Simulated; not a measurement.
Run report: K (charge −0.2), single-point calculation

System: K (R-3m, 3 atoms in the cell, total charge −0.2).
Method: DFT PBEsol, scalar-relativistic, plane waves, PAW, no spin polarisation.

The structure derives from a Materials Project entry. Figures and captions count atoms from 1; the log counts them from 0 in places.

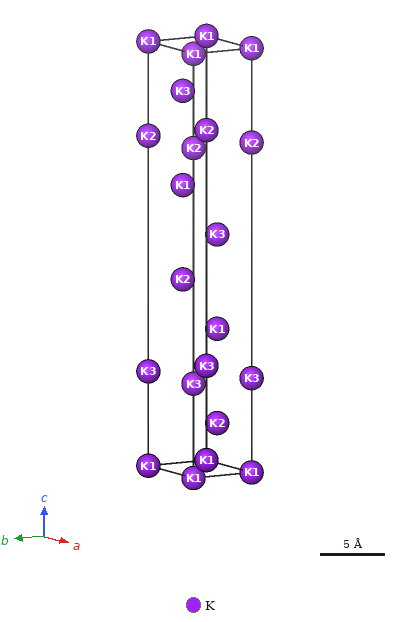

*The structure (spheres-only view of the cell 3 times as large as that of the calculation, set on its symmetry axes, seen at an oblique angle; atoms are numbered from 1 in the order of the input).*

## Input
```yaml
crystal:
  lattice:
    - [-2.3932142254, 4.1451686317, 0.0]
    - [-4.7864284508, 0.0, 0.0]
    - [-2.3932142254, 1.3817228772, 11.63857286]
  atoms:
    - { symbol: K, position: [0.0, 0.0, 0.0] }
    - { symbol: K, position: [0.22225839, 0.22225839, 0.33322483] }
    - { symbol: K, position: [0.77774161, 0.77774161, 0.66677517] }
total_charge: -0.2
basis:
  ecutwfc: 420
  fft_grid_basis: typed
kpoints:
  mp_grid: { grid: [9, 9, 8] }
hamiltonian:
  xc: pbesol
  pseudopotentials: { kind: paw }
scf:
  occupations: { method: gaussian, width: 0.05 }
output:
  forces: true
  stress: true
  eigenvalues: true
  bader: true
  write_density: true
  volumetric_format: npy
```

Hardware: 1 thread of Arm Neoverse N1, 98 GiB of memory available, shared host.

Command:
```bash
dft run input.yaml --threads 1 --pin off --max-ram 2560MiB --backend cpu --events-out ev --progress --plain --runs-dir out
```

## What the program printed
```
Warning: crystal.symmetry: narrowed to the stabiliser of the k-point mesh — unitary ops 12 → 4; excluded 8 operations that carry a point of the 9×9×8 mesh (shift [0, 0, 0]) off the mesh (the run samples exactly the mesh kpoints.mp_grid names, as under crystal.symmetry.detect: false, and its converged state has the mesh's symmetry, not the crystal's; ε∞, the Born charges and the force constants of a linear response (`dielectric:` by the response, `phonons.method: dfpt`) are averaged over those of the crystal's operations that the state keeps within a tolerance, where `mesh_tensors`, `unaveraged_element` or `gamma_mean_max_change_ev_ang2` stands beside them; a row that `dielectric.field_direction` solves alone is averaged likewise, with nothing beside; a Γ-centred mesh of equal divisions is mapped onto itself by every operation and keeps the whole group, as does a half-shifted one under kpoints.further_shifts: images)
Engine: dft, aarch64-unknown-linux-gnu
Pseudopotentials: kind: paw
Pseudopotential: K, paw, valence charge 9, recommended cutoff 420 eV (normal), K.paw
Functional definition: PBEsol
  exchange = pbesol_x
  correlation = pbesol_c
Crystal: 3 atoms, lattice volume = 230.916 Å³
Basis set: ecut = 420 eV, 4413 PW (Γ), exchange–correlation on 64×64×160 points (8 copies of the dense FFT grid, shifted against one another)
Bands: 18, of which v1, the nominal top of the filled ones, is band 14 counted from 1 (13 counted from 0)
Symmetry: 4 space group operations
k-points: 185 of 648
Non-local potential: K, projectors of the file, l = 0: 3, l = 1: 2, l = 2: 2
PAW form: soft (Blöchl's): semilocal exchange-correlation on the pseudo side does not see the compensation charge
PAW frozen core: K, regenerated for the run's functional, and the local potential with it (the file was generated under x = pbe(κ = 0.804, μ = 0.2195149727645171), c = pbe(β = 0.06672455060314922))
PAW one-centre angular grid: K, 110 points (default); XC on 64 Gauss nodes
Initial density: superposition of atomic densities (neutral atoms scaled as one to the charged cell's electrons: chi_scale 0, normalization atom), corrected by the library's trained network
Initial wavefunctions: pseudopotential atomic-orbital guess
Functional: x = pbesol(κ = 0.804, μ = 0.12345679012345678), c = pbesol(β = 0.046)
SCF iter   1: F=—  HF=-4547.838297 eV  |F-HF|=—  |Δ(HF+E_count)|=         —  Δρ=7.08e-3  dr2=1.53e-1  ethr=1.77e-3  ⟨swp⟩=6.2  Hψ=19068  notcnv=0
preconditioner: auto → Kerker (q_TF=auto, 1.910 Å⁻¹)  [metal: Δε(μ)=0.004 eV  Ē_g=2.221 eV  σ=0.050 eV  W_gap=0.05  n_scr=30 (ndim 8)  ℏωp=4.4 eV  f_vac=0.000  D(μ)=3.34/eV (n_scr^D=16)]
SCF iter   2: F=—  HF=-4547.780095 eV  |F-HF|=—  |Δ(HF+E_count)|=   5.82e-2  Δρ=2.98e-3  dr2=4.22e-2  ethr=5.62e-4  ⟨swp⟩=3.0  Hψ=7776  notcnv=0  defer=48
SCF iter   3: F=—  HF=-4547.758941 eV  |F-HF|=—  |Δ(HF+E_count)|=   2.12e-2  Δρ=9.81e-4  dr2=4.86e-3  ethr=1.55e-4  ⟨swp⟩=2.9  Hψ=6333  notcnv=0  defer=48
SCF iter   4: F=—  HF=-4547.757332 eV  |F-HF|=—  |Δ(HF+E_count)|=   1.61e-3  Δρ=2.23e-4  dr2=1.52e-4  ethr=1.79e-5  ⟨swp⟩=2.3  Hψ=5265  notcnv=0  defer=48
SCF iter   5: F=—  HF=-4547.757419 eV  |F-HF|=—  |Δ(HF+E_count)|=   8.68e-5  Δρ=4.03e-5  dr2=6.87e-6  ethr=5.57e-7  ⟨swp⟩=2.8  Hψ=5850  notcnv=0  defer=48
SCF iter   6: F=—  HF=-4547.757487 eV  |F-HF|=—  |Δ(HF+E_count)|=   6.84e-5  Δρ=1.31e-5  dr2=9.05e-7  ethr=2.52e-8  ⟨swp⟩=2.6  Hψ=4895  notcnv=0  defer=48
SCF iter   7: F=-4547.757488 eV  HF=-4547.757488 eV  |F-HF|=2.48e-8  |Δ(HF+E_count)|=   4.22e-7  Δρ=3.83e-6  dr2=7.28e-8  ethr=3.68e-10  ⟨swp⟩=5.6  Hψ=14908  notcnv=0
SCF 1 converged in 7 iterations: F = -4547.757488 eV  dr2 = 7.28e-8
  greatest PAW one-centre occupation: 0.987 electrons in one spin orbital (limit 2), on the K atom at site 0 (counted from 0), in its partial waves of l = 0
```

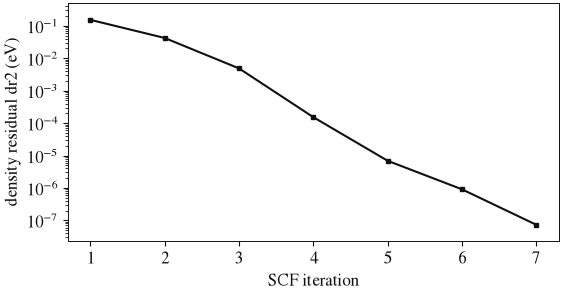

*Convergence of the self-consistent field: density residual dr2 against the SCF iteration.*

The residual falls at every step.

```
SCF converged after 7 iterations
Free energy (F): -4547.757488 eV
Harris-Foulkes:  -4547.757488 eV  (|F-HF|=2.48e-8)
Internal energy: -4547.753323 eV  (E = F + TS)
E sigma→0 (E₀):  -4547.755405 eV
Entropy (-TS):   -0.004165 eV (-1.388 meV/atom)
Fermi energy:    1.558262 eV
--- Per-component energies (eV) ---
  E_band       = -433.691499
  E_kinetic    = 756.288386
  E_local      = -2294.464217  (includes V_loc(G=0)·N_el)
  E_nonlocal   = 41.483921
  E_hartree    = 818.611641
  E_xc         = -396.629932
  E_vxc        = -485.929446  (∫ρ·V_xc dr)
  E_paw        = -2285.481387  (= ΣΔE_a)
  E_vpaw       = -88.296313  (= ΣTr[D̂ρ^β])
  E_aug_tail   = -0.000010  (compensation charges beyond the density's cutoff)
  E_ewald      = -1187.885381
  E_core_change = 0.323655  (= ΣΔE_core)
  E_smearing   = -0.004165  (= −TS)
  E_closure    = -0.000000  (closes the sum)
  E_deformation_potential = -1.034973  (in the stress; not in F)
  Σ components = -4547.757488   (vs F -4547.757488, Δ=0.00e0)
--- Forces (eV/Å), atoms counted from 1 ---
  atom   1  K      0.00000000     0.00000000    -0.00000000
  atom   2  K      0.00000618    -0.00000357     0.00089148
  atom   3  K     -0.00000618     0.00000357    -0.00089148
  max |Σ_I F_I| component: 0.00e0 eV/Å
--- Stress (GPa, compression-positive) ---
       -0.477025      -0.005387       0.006426
       -0.005387      -0.483245      -0.003710
        0.006426      -0.003710      -0.362801
  P = ⅓ Tr σ = -0.4410 GPa (-4.410 kbar)
--- Band table (eV; the first three rows and the last of 185) ---
  k-point 0: bands = ["-30.5119", "-30.5096", "-30.5094", "-14.0717", "-14.0715", "-14.0343", "-14.0343", "-14.0343", "-14.0343", "-14.0280", "-14.0280", "-14.0274", "-0.6344", "0.5738", "0.5744", "3.4466", "3.4490", "5.4729"]
  k-point 1: bands = ["-30.5118", "-30.5099", "-30.5092", "-14.0776", "-14.0646", "-14.0352", "-14.0352", "-14.0333", "-14.0333", "-14.0284", "-14.0281", "-14.0281", "-0.6145", "0.3030", "0.8724", "3.0601", "3.8320", "5.4730"]
  k-point 2: bands = ["-30.5116", "-30.5103", "-30.5089", "-14.0822", "-14.0570", "-14.0359", "-14.0358", "-14.0322", "-14.0322", "-14.0314", "-14.0285", "-14.0285", "-0.5549", "0.0620", "1.1938", "2.6740", "4.2073", "5.4319"]
  k-point 184: bands = ["-30.5087", "-30.5081", "-30.5080", "-14.0821", "-14.0774", "-14.0742", "-14.0547", "-14.0516", "-14.0463", "-14.0443", "-14.0397", "-14.0391", "1.6875", "1.7791", "2.2751", "2.4548", "2.8644", "3.0216"]
--- Bader charges: 3 sites ---
  site symbol  charge [e]  shift [e] shared [e]
     0      K     -0.0495     0.0000    -0.0547
     1      K     -0.0655     0.0000    -0.0727
     2      K     -0.0655     0.0000    -0.0727
  maxima off the nuclei: 2, with 0.0195 electrons
  on the straight line to a nucleus their density falls by 1.2e-5 of itself; PAW files or a low cutoff
  can make one that falls by little (a run on other files and one at a higher cutoff tell): if they did, read the shared
  charge, to which what the maxima have on the atom's side is counted
  estimated error of the sums over rays = 1.5e-4 e
```

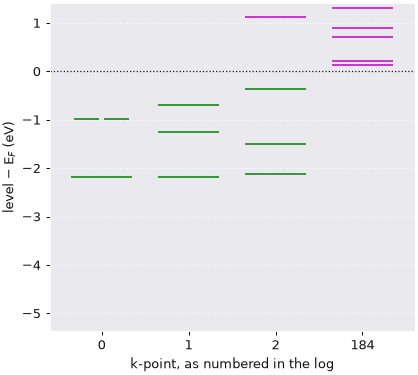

*Kohn–Sham levels near the Fermi level (dotted) at the few k-points that the log prints; levels within 0.02 eV of each other stand side by side.*

The system is metallic on the full mesh.

## Summary

- outcome: converged
- space group (tolerance 0.01 Å): R-3m (166)
- electrons treated: 27.200
- free energy: −4547.7575 eV
- Fermi energy: 1.558 eV
- gap on the k-point mesh: none (metallic)
- pressure: −0.44 GPa
- largest force (length of the vector): 0.001 eV/Å
- wall time: 92 s
- peak memory: 0.78 GiB

## Notes

The program warns: the k-point mesh lowers the symmetry that the run can use.
